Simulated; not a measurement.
# ZrO2 (P2_1/c):Sc_Zr, thermodynamic levels from a 96-atom cell

Wanted: the transition levels of a substitutional impurity in ZrO2 (P2_1/c), from a cell of 96 host atoms with 1 Zr taken out and 1 Sc put in.

Program: an electronic-structure code. Level of theory: place-levels on r2SCAN runs: charge-transition levels and formation energies with image-charge correction and potential alignment at the atomic sites; PAW set soft_1. Results are calculated unless marked as measured.

### 1. The structure

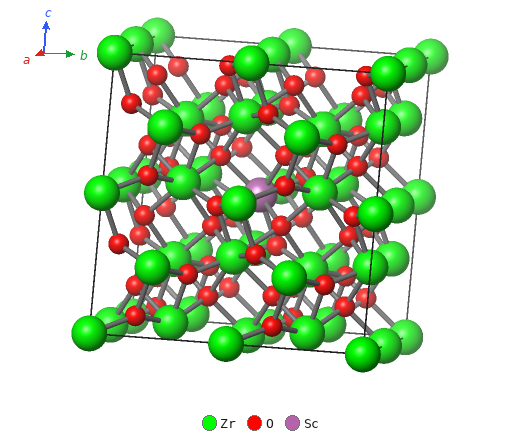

The cell as given, slightly off an axis (zirconium green, oxygen red, scandium purple). Bonds to atoms that aren't drawn are left out. Some periodic images of atoms are drawn too.

The cell holds 96 atoms: 31 Zr, 64 O and 1 Sc. Its edges and angles: a = 10.304 Å, b = 10.454 Å, c = 10.658 Å, α = 90.0°, β = 99.4°, γ = 90.0°. It derives from ZrO2 (space group P2_1/c). Nearest the centre at fractional (0.638, 0.521, 0.605): Sc88 at 0.00 Å, O90 at 2.05 Å, O24 at 2.07 Å, O68 at 2.15 Å, O77 at 2.16 Å, O91 at 2.17 Å, O93 at 2.26 Å, O58 at 2.27 Å.

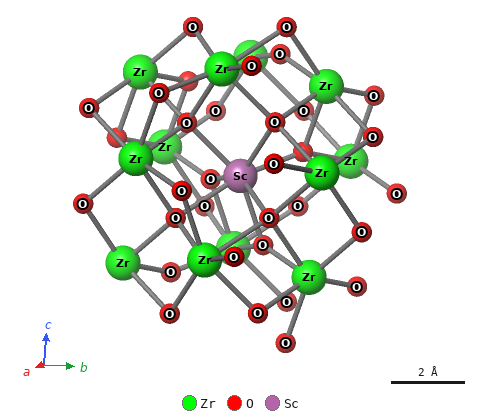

The atoms within 5 Å of the centre.

Screening for the image-charge correction: ε∞ = principal values (4.99, 5.46, 5.48), ε0 = principal values (17.55, 22.75, 24.92), computed on the host (DFPT, PBEsol, on the r2SCAN cell), and a cell off the functional's own equilibrium shifts the ionic part.

The cell's shortest repeat is 10.3 Å.

### 2. The runs of each charge state

Levels follow from differences of total energies between charge states, each relaxed by itself.

Each atom starts 0.05 Å or so off its site in a random direction. Forces are taken at one point at (¼, ¼, ¼). The cell holds 1 electron more than the neutral one, with a uniform background that keeps it neutral on the whole.

The sampling was tested on the host first: at the k-points planned (1x1x1 shifted 0.25 0.25 0.25) its energy lies 0.000 eV an atom from the dense-mesh value, under the bound of 0.02 eV set for this test; that bounds the host's error, not the defect's.

One state's input; the others differ in charge, spin, start and seed, and in occupations where the table says so.

Contents of qm1.relax/input.yaml:

```yaml
crystal:
  lattice:
    - [10.30448712, 0.0, 0.00352834]
    - [0.0, 10.45403705, 0.0]
    - [-1.74354127, 0.0, 10.51483505]
  atoms:
    - { symbol: Zr, position: [0.36192815, 0.47894413, 0.39512011] }
    - { symbol: Zr, position: [0.36192815, 0.27105587, 0.14512011] }
[... 8 atom lines left out ...]
    - { symbol: O, position: [0.4653976, 0.33315554, 0.32798761] }
[... 11 atom lines left out ...]
    - { symbol: O, position: [0.4653976, 0.33315554, 0.82798761] }
    - { symbol: O, position: [0.4653976, 0.41684446, 0.57798761] }
[... 18 atom lines left out ...]
    - { symbol: O, position: [0.27519842, 0.62868602, 0.51104655] }
[... 5 atom lines left out ...]
    - { symbol: Zr, position: [0.86192815, 0.47894413, 0.39512011] }
[... 8 atom lines left out ...]
    - { symbol: O, position: [0.72480158, 0.37131398, 0.48895345] }
[... 2 atom lines left out ...]
    - { symbol: Zr, position: [0.86192815, 0.47894413, 0.89512011] }
    - { symbol: Zr, position: [0.86192815, 0.27105587, 0.64512011] }
[... 5 atom lines left out ...]
    - { symbol: O, position: [0.72480158, 0.37868602, 0.73895345] }
[... 3 atom lines left out ...]
    - { symbol: O, position: [0.9653976, 0.41684446, 0.57798761] }
[... 2 atom lines left out ...]
    - { symbol: Zr, position: [0.63807185, 0.72894413, 0.35487989] }
[... 1 atom line left out ...]
    - { symbol: O, position: [0.5346024, 0.58315554, 0.42201239] }
[... 8 atom lines left out ...]
    - { symbol: Zr, position: [0.86192815, 0.77105587, 0.64512011] }
    - { symbol: Zr, position: [0.63807185, 0.72894413, 0.85487989] }
    - { symbol: Sc, position: [0.63807185, 0.52105587, 0.60487989] }
    - { symbol: O, position: [0.5346024, 0.58315554, 0.92201239] }
    - { symbol: O, position: [0.5346024, 0.66684446, 0.67201239] }
    - { symbol: O, position: [0.77519842, 0.62868602, 0.51104655] }
[... 1 atom line left out ...]
    - { symbol: O, position: [0.77519842, 0.62131398, 0.76104655] }
[... 2 atom lines left out ...]
    - { symbol: O, position: [0.9653976, 0.91684446, 0.57798761] }
  host:
    repeats: [2, 2, 2]
    atoms:
      - { symbol: Zr, position: [0.7238563, 0.95788826, 0.79024022] }
      - { symbol: Zr, position: [0.7238563, 0.54211174, 0.29024022] }
      # ... 10 more atoms of the perfect host
total_charge: -1
basis:
  ecutwfc: 500
  xc_grid: 2
hamiltonian:
  xc: r2scan
  pseudopotentials: { kind: paw, paw: { folder: soft_1 } }
kpoints:
  mp_grid: { grid: [1, 1, 1], shift: [0.25, 0.25, 0.25] }
scf:
  occupations: { method: fixed }
  max_iter: 60
output:
  forces: true
  charged_corrections:
    epsilon: [[5.41, 0.0, 0.17], [0.0, 5.46, 0.0], [0.17, 0.0, 5.06]]
    static_epsilon: [[24.57, 0.0, 1.56], [0.0, 22.75, 0.0], [1.56, 0.0, 17.9]]
    defect_position: [0.638072, 0.521056, 0.60488]
relax:
  f_tol: 0.02
  max_steps: 80
  random_displacement: { amplitude: 0.05, seed: 7277 }
checkpoint:
  write: "../qm1.relax.run"
  compress: false
  write_wavefunctions: true
  write_every: 100000
```

Launch:

```sh
$ dft run input.yaml --threads 8 --pin off --max-ram 15073MiB --backend cpu --events-out ev --progress --plain --runs-dir out
```

Defect states can disperse in a cell of this size, so the energy is taken again at a 2×2×2 shifted mesh, on the relaxed structure.

The run of this state that the levels use, under r2SCAN:

Contents of qm1.point/input.yaml:

```yaml
crystal:
  checkpoint: "../qm1.relax.run"
  host: checkpoint
total_charge: -1
basis:
  ecutwfc: 500
  xc_grid: 2
hamiltonian:
  xc: r2scan
  pseudopotentials: { kind: paw, paw: { folder: soft_1 } }
kpoints:
  mp_grid: { grid: [2, 2, 2], shift: [0.5, 0.5, 0.5] }
scf:
  occupations: { method: fermi_dirac, width: 0.01 }
  max_iter: 60
output:
  forces: true
  eigenvalues: true
  charged_corrections:
    epsilon: [[5.41, 0.0, 0.17], [0.0, 5.46, 0.0], [0.17, 0.0, 5.06]]
    static_epsilon: [[24.57, 0.0, 1.56], [0.0, 22.75, 0.0], [1.56, 0.0, 17.9]]
    defect_position: [0.638072, 0.521056, 0.60488]
  eigenstates: { localisation: true }
  populations: true
  band_densities: [{ bands: [v1, v1] }, { bands: [c1, c1] }]
  write_density: true
  write_potential: true
  volumetric_format: npy
  elf: true
checkpoint:
  read: "../qm1.relax.run"
  write: "../qm1.point.run"
  compress: false
  write_wavefunctions: false
  write_every: 100000
```

Relaxations under r2SCAN at one point at (¼, ¼, ¼); times on 8 threads of Arm Neoverse V2, shared host:

| charge | moment (μB) | occupations | outcome | steps | largest displacement against the far atoms (Å) | time |
| --- | --- | --- | --- | --- | --- | --- |
| −1 | 0 | fixed | converged | 7 | 0.04 | 2.8 min |
| 0 | 1 | fixed | converged | 9 | 0.04 | 9.2 min |
| +1 | 0 | fixed | converged | 7 | 0.04 | 3.9 min |
| +1 | 2 | fixed | converged | 7 | 0.05 | 6.5 min |

Single points under r2SCAN at a 2×2×2 shifted mesh; times on 8 threads of Arm Neoverse V2, shared host:

| charge | moment (μB) | occupations | outcome | time |
| --- | --- | --- | --- | --- |
| −1 | 0 | fermi-dirac | converged | 2.1 min |
| 0 | 1 | fermi-dirac | converged | 6.4 min |
| +1 | 0 | fermi-dirac | converged | 3.1 min |
| +1 | 2 | fermi-dirac | converged | 6.7 min |

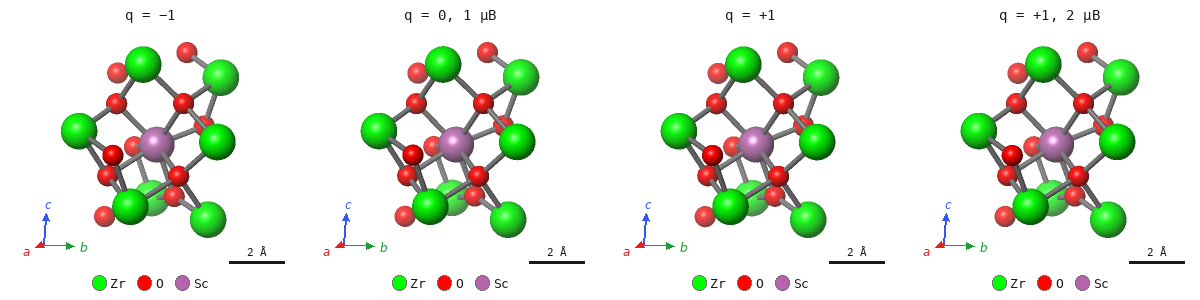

The structures near the centre after relaxation with r2SCAN, by charge. Bonds to atoms that aren't drawn are left out.

Distances (Å) from Sc88 to the nearest atoms after relaxation with r2SCAN:

| charge | moment (μB) | 1. | 2. | 3. | 4. | 5. | 6. |
| --- | --- | --- | --- | --- | --- | --- | --- |
| −1 | 0 | O 2.07 | O 2.07 | O 2.16 | O 2.19 | O 2.21 | O 2.28 |
| 0 | 1 | O 2.07 | O 2.09 | O 2.17 | O 2.18 | O 2.20 | O 2.25 |
| +1 | 0 | O 2.07 | O 2.08 | O 2.17 | O 2.18 | O 2.20 | O 2.26 |
| +1 | 2 | O 2.07 | O 2.08 | O 2.17 | O 2.18 | O 2.20 | O 2.26 |

### 3. Placing the levels, r2SCAN

A charged cell interacts with its images and the background, and its potential has another zero than the host's. place-levels removes the first by a point-charge model, screened by the static dielectric constant since the ions have relaxed around the charge, and the second by comparing potentials at atoms far from the defect.

The host is a run of the defect-free crystal in the same cutoffs, grids and k-points, so that basis and sampling errors cancel in part in the differences. The host is run in a cell of 12 atoms on a matching mesh. Its band edges are searched through the zone by a band path, so the gap is smaller than, or equal to, that on the mesh. Chemical potentials are energies per atom of Zr (hcp) and Sc (hcp), run with the same functional and cutoff.

Contents of levels.point.yaml:

```yaml
host:
  run: host.point.run
states: [qm1.point.run, q0_M1.point.run, qp1.point.run, qp1_M2.point.run]
geometry_from:
  qm1.point.run: qm1.relax.run
  q0_M1.point.run: q0_M1.relax.run
  qp1.point.run: qp1.relax.run
  qp1_M2.point.run: qp1_M2.relax.run
  host.point.run: host.relax.run
chemical_potentials:
  Zr:
    energy: -4195.051571
    dataset: "<sha256 of the dataset>"
  Sc:
    energy: -2140.560492
    dataset: <sha256 of the dataset>
epsilon:
  - [5.41, 0.0, 0.17]
  - [0.0, 5.46, 0.0]
  - [0.17, 0.0, 5.06]
static_epsilon:
  - [24.57, 0.0, 1.56]
  - [0.0, 22.75, 0.0]
  - [1.56, 0.0, 17.9]
vertical:
  - { from: qm1.point.run, to: qm1.point_neutral.run }
  - { from: qp1.point.run, to: qp1.point_neutral.run }
  - { from: qp1_M2.point.run, to: qp1_M2.point_neutral.run }
```

Launch:

```sh
$ dft place-levels levels.point.yaml -- --threads 8 --pin off --max-ram 15073MiB
```

Numbers of over 12 decimals in the logs are rounded to 6 here.

Log:

```text
[... repeated set-up lines and file paths are left out, and long positions are rounded to six places ...]
(+1/0) 0.041 eV beneath the valence edge (-0.063 eV without the band-filling correction), in the valence band
(0/-1) 0.047 eV above the valence edge, 4.111 eV under the conduction edge
formation energy of charge +1: +2.831 eV with the Fermi level at the valence edge
formation energy of charge 0: +2.790 eV with the Fermi level at the valence edge
formation energy of charge -1: +2.837 eV with the Fermi level at the valence edge
vertical -1 to 0: no energy, since no alignment is typed
  the change from vertical[0].from (qm1.point.run) to vertical[0].to (qm1.point_neutral.run): by its potential at epsilon [[5.41, 0, 0.17], [0, 5.46, 0], [0.17, 0, 5.06]] it stands at 0.503 0.581 0.608, with an rms radius of about 6.7 Å (3.5 4.2 3.8 Å across [...]
vertical +1 to 0: no energy, since no alignment is typed
  the change from vertical[1].from (qp1.point.run) to vertical[1].to (qp1.point_neutral.run): by its potential at epsilon [[5.41, 0, 0.17], [0, 5.46, 0], [0.17, 0, 5.06]] it is spread over the cell along a vector, with an rms radius of about 7.8 Å (3.0 5.0 [...]
vertical +1 to 0: no energy, since no alignment is typed
  the change from vertical[2].from (qp1_M2.point.run) to vertical[2].to (qp1_M2.point_neutral.run): by its potential at epsilon [[5.41, 0, 0.17], [0, 5.46, 0], [0.17, 0, 5.06]] it stands at 0.001 0.570 0.617, with an rms radius of about 6.2 Å (2.9 4.1 3.6 Å [...]
  edges by r2scan, gap 4.159 eV; the host is sampled to repeats of 27.12 Å
  the defect's cells are sampled to repeats of 27.12 Å, like sampling
  charge +1: -168776.9479 eV with its correction of -0.093 eV, at epsilon [[24.57, 0, 1.56], [0, 22.75, 0], [1.56, 0, 17.9]], aligned at sites: -0.1830 eV, mean over 48 atomic sites at or beyond 5.15 Å from the defect at [0.6381, 0.5211, 0.6049], with [...]
  charge 0: +0.000 eV for its dipole among its images, +0.032 omitted
  charge -1: -168756.9141 eV with its correction of +0.165 eV, at epsilon [[24.57, 0, 1.56], [0, 22.75, 0], [1.56, 0, 17.9]], aligned at sites: -0.0741 eV, mean over 48 atomic sites at or beyond 5.15 Å from the defect at [0.6381, 0.5211, 0.6049], with [...]
  charge +1: states[2] (qp1.point.run) stands 0.097 eV higher, with a moment of 0.00 μB against 2.00
  states[2] (qp1.point.run): levels filled in part (TS 0.021 eV): its energy is of no whole electron's
  of states[3] (qp1_M2.point.run): it parts from the run at its places by a charge that spreads by about 4.1 Å along one vector (1.8 Å or more is wide), by its potential at epsilon [[5.41, 0, 0.17], [0, 5.46, 0], [0.17, 0, 5.06]], taken for that of held ions [...]
  of states[1] (q0_M1.point.run): stability_check_not_made
  of states[0] (qm1.point.run): it parts from the run at its places by a charge that spreads by about 4.2 Å along one vector (1.8 Å or more is wide), by its potential at epsilon [[5.41, 0, 0.17], [0, 5.46, 0], [0.17, 0, 5.06]], taken for that of held ions [...]
  of states[2] (qp1.point.run): it parts from the run at its places by a charge that spreads by about 5 Å along one vector (1.8 Å or more is wide), by its potential at epsilon [[5.41, 0, 0.17], [0, 5.46, 0], [0.17, 0, 5.06]], taken for that of held ions (one [...]
  of vertical[0].from (qm1.point.run): it parts from the run at its places by a charge that spreads by about 4.2 Å along one vector (1.8 Å or more is wide), by its potential at epsilon [[5.41, 0, 0.17], [0, 5.46, 0], [0.17, 0, 5.06]], taken for that of held [...]
  vertical[0].to (qm1.point_neutral.run): levels filled in part (TS 0.010 eV): its energy is of no whole electron's
  of vertical[0].to (qm1.point_neutral.run): stability_check_not_made
  vertical[1].from (qp1.point.run): levels filled in part (TS 0.021 eV): its energy is of no whole electron's
  of vertical[1].from (qp1.point.run): it parts from the run at its places by a charge that spreads by about 5 Å along one vector (1.8 Å or more is wide), by its potential at epsilon [[5.41, 0, 0.17], [0, 5.46, 0], [0.17, 0, 5.06]], taken for that of held [...]
  vertical[1].to (qp1.point_neutral.run): levels filled in part (TS 0.007 eV): its energy is of no whole electron's
  of vertical[1].to (qp1.point_neutral.run): stability_check_not_made
  of vertical[2].from (qp1_M2.point.run): stability_check_not_made; [...]
  vertical[2].to (qp1_M2.point_neutral.run): levels filled in part (TS 0.011 eV): its energy is of no whole electron's
  of vertical[2].to (qp1_M2.point_neutral.run): it set out from the moments of a save, which an earlier run chose (saved_moments_taken); stability_check_not_made
```

Elapsed: 0.46 s, on 8 threads of Arm Neoverse V2, shared host.

Levels between the charges placed, in eV above the valence top:

|  | gap (eV) | (+1/0) | (0/−1) |
| --- | --- | --- | --- |
| r2SCAN | 4.16 | -0.04 | 0.05 |

Corrections by state:

| charge | moment (μB) | image terms and alignment (eV) | band filling (eV) | ε used | over the lowest of its charge, as the program ranks them, band filling apart (eV) |
| --- | --- | --- | --- | --- | --- |
| +1 | 2.0 | -0.093 | -0.022 | principal values (17.55, 22.75, 24.92) | 0.000 |
| 0 | 1.0 | 0.000 | - | - | 0.000 |
| −1 | 0.0 | 0.165 | - | principal values (17.55, 22.75, 24.92) | 0.000 |
| +1 | 0.0 | -0.092 | - | principal values (17.55, 22.75, 24.92) | 0.097 |

The charged structures listed were also run neutral, and place-levels reads from each pair, by the potential or the spins, how wide the charge is by which they differ; that can be the carrier of either run.

| charge | rms radius (Å) | spread where it is widest against the cell (Å) | wide from (Å) | reading |
| --- | --- | --- | --- | --- |
| +1 | 6.2 | 4.06 | 1.81 | wide |
| −1 | 6.7 | 4.23 | 1.81 | wide |

The neutral runs of these pairs need not share the spin of the lowest neutral state, and very wide values only mean spread over the cell.

From the program's caveats on the states, each cut to its opening words:

- charge +1 (2 μB): it parts from the run at its places by a charge that spreads by about 4.1 Å along one vector (1.8 Å or more is wide), by its potential at epsilon [[5.41, 0, [...]
- charge +1 (2 μB): a band-filling correction moves a carrier to the host's band edge, which changes its energy by -0.022 eV
- charge +1 (2 μB): the far atoms show a dipole or second moment of the defect's charge, for which the correction takes or leaves out 0.066 eV: further moments aren't read, and [...]
- charge +1 (2 μB), 0 (1 μB): flagged: stability check not made
- charge −1: it parts from the run at its places by a charge that spreads by about 4.2 Å along one vector (1.8 Å or more is wide), by its potential at epsilon [[5.41, 0, [...]
- charge +1: it parts from the run at its places by a charge that spreads by about 5 Å along one vector (1.8 Å or more is wide), by its potential at epsilon [[5.41, 0, [...]

The host's formation energy from the elements is -3.743 eV per atom; it sets how far the chemical potentials can move.

Limit set by the element alone; other compounds of these elements are not counted. Chemical potentials from the elements' reference states: O 0.00 eV, Zr -11.23 eV, Sc 0.00 eV. Formation energy by charge state (O-rich; gap 4.16 eV):

| charge | at valence top (eV) | at conduction bottom (eV) | correction included (eV) |
| --- | --- | --- | --- |
| +1 | -8.40 | -4.24 | -0.11 |
| 0 | -8.44 | -8.44 | 0.00 |
| −1 | -8.39 | -12.55 | 0.16 |

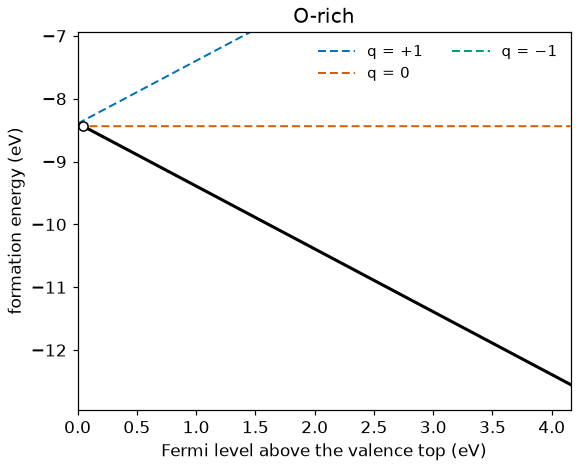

Formation energy against Fermi level; the thick line follows the lowest charge state and circles mark the transition levels.

Limit set by the element alone; other compounds of these elements are not counted. Chemical potentials from the elements' reference states: Zr 0.00 eV, O -5.61 eV, Sc 0.00 eV. Formation energies (Zr-rich), with the Fermi level at the valence top and at the conduction bottom (gap 4.16 eV):

| charge | at valence top (eV) | at conduction bottom (eV) | correction included (eV) |
| --- | --- | --- | --- |
| +1 | 2.83 | 6.99 | -0.11 |
| 0 | 2.79 | 2.79 | 0.00 |
| −1 | 2.84 | -1.32 | 0.16 |

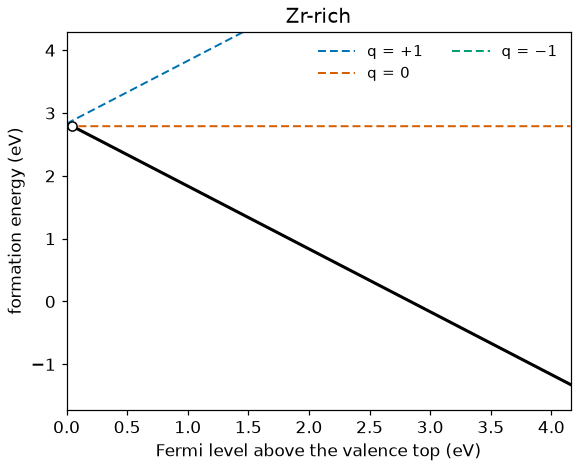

Formation energy against Fermi level; the thick line follows the lowest charge state and circles mark the transition levels.

### 4. Effect of the sampling

The relaxations' own energies give the levels at their sampling, for comparison.

Contents of levels.relax_mesh.yaml:

```yaml
host:
  run: host.relax.run
states: [qm1.relax.run, q0_M1.relax.run, qp1.relax.run, qp1_M2.relax.run]
chemical_potentials:
  Zr:
    energy: -4195.051571
    dataset: "<sha256 of the dataset>"
  Sc:
    energy: -2140.560492
    dataset: <sha256 of the dataset>
```

Launch:

```sh
$ dft place-levels levels.relax_mesh.yaml -- --threads 8 --pin off --max-ram 15073MiB
```

Log:

```text
[...]
(0/-1) 0.045 eV above the valence edge, 4.114 eV under the conduction edge
formation energy of charge +1: +2.833 eV with the Fermi level at the valence edge
formation energy of charge 0: +2.792 eV with the Fermi level at the valence edge
formation energy of charge -1: +2.837 eV with the Fermi level at the valence edge
  edges by r2scan, gap 4.159 eV; the host is sampled to repeats of 14.68 Å
[... the lines on each state left out ...]
```

It took 0.14 s on 8 threads.

Levels between neighbouring charges, in eV above the valence top:

|  | gap (eV) | (+1/0) | (0/−1) |
| --- | --- | --- | --- |
| one point at (¼, ¼, ¼) | 4.16 | -0.04 | 0.04 |
| a 2×2×2 shifted mesh | 4.16 | -0.04 | 0.05 |

Going from one point at (¼, ¼, ¼) to a 2×2×2 shifted mesh moves the levels that carry no band-filling term by up to 0.00 eV and formation energies against the elements by up to 0.00 eV; band-filling terms, which differ between samplings, are in these energies.

### 5. What came out

```
gap of the host                                                          : 4.16 eV (r2SCAN)
level (plus 1/0)                                                         : 0.04 eV below the valence top (-0.06 eV above the valence top without the band-filling term)
level (0/minus 1)                                                        : 0.05 eV above the valence top
lowest of the charges placed, just above the valence top (0.02 eV)       : 0
lowest of the charges placed, just below the conduction bottom (0.02 eV) : −1
lowest formation energy at mid-gap of the charges run, O-rich            : -10.47 eV
lowest formation energy at mid-gap of the charges run, Zr-rich           : 0.76 eV
```

What this shows: Of the charges placed (−1, 0 and +1), the lowest changes at 0.05 eV (0/−1) above the valence top, in a gap of 4.16 eV. (0/−1) lies nearer to a band edge than the share of the finite-size correction in it (0.16 eV), and that correction holds for a localised charge alone. (0/−1) lies 0.05 eV from a band edge, less than the doubt on such levels. Charges below −1 were not placed, so these runs say nothing of levels that involve them. States placed: +1 at 2 μB and 0 μB; 0 at 1 μB; −1 at 0 μB. Other spin states or structures, where not listed, weren't placed. The program finds carriers beyond a band edge of the host and adds a band-filling term at charge +1 (-0.02 eV); steps to such a charge show no bound level, and a defect level inside a band would be read the same way. Sc is taken at its element; compounds, which aren't counted here, bound the chemical potentials and would shift these formation energies. The lowest formation energy (O-rich) is negative across the gap, so the defect would form by itself: these chemical potentials lie beyond what competing compounds allow, or the host is unstable against it. Going from one point at (¼, ¼, ¼) to a 2×2×2 shifted mesh moves the levels that carry no band-filling term by up to 0.00 eV and formation energies against the elements by up to 0.00 eV; band-filling terms, which differ between samplings, are in these energies. What this leaves open: r2SCAN makes the gap too small and tends to spread out bound carriers; where a gas molecule sets a chemical potential or the host's formation energy, its binding is uncorrected.

[Logs are printed without paths, hosts, clocks, repeated set-up lines and the standing remarks that a program may print on its own settings, such as how far it seeks lower states.]

[Hosts, paths, dates, database ids (printed as entryN), source tags and the programs' standing remarks are cut or masked in the printed files.]

[Where a table of states has a column of steps, it counts the stored structures, which are thinned; the runs took as many ionic steps or more.]

[A defect's name tells the site on which it was built; relaxed atoms can leave that site.]

[For some hosts the program warned that the k-mesh of the response run may be too coarse for force constants and the static dielectric constant; such warnings are not shown here.]
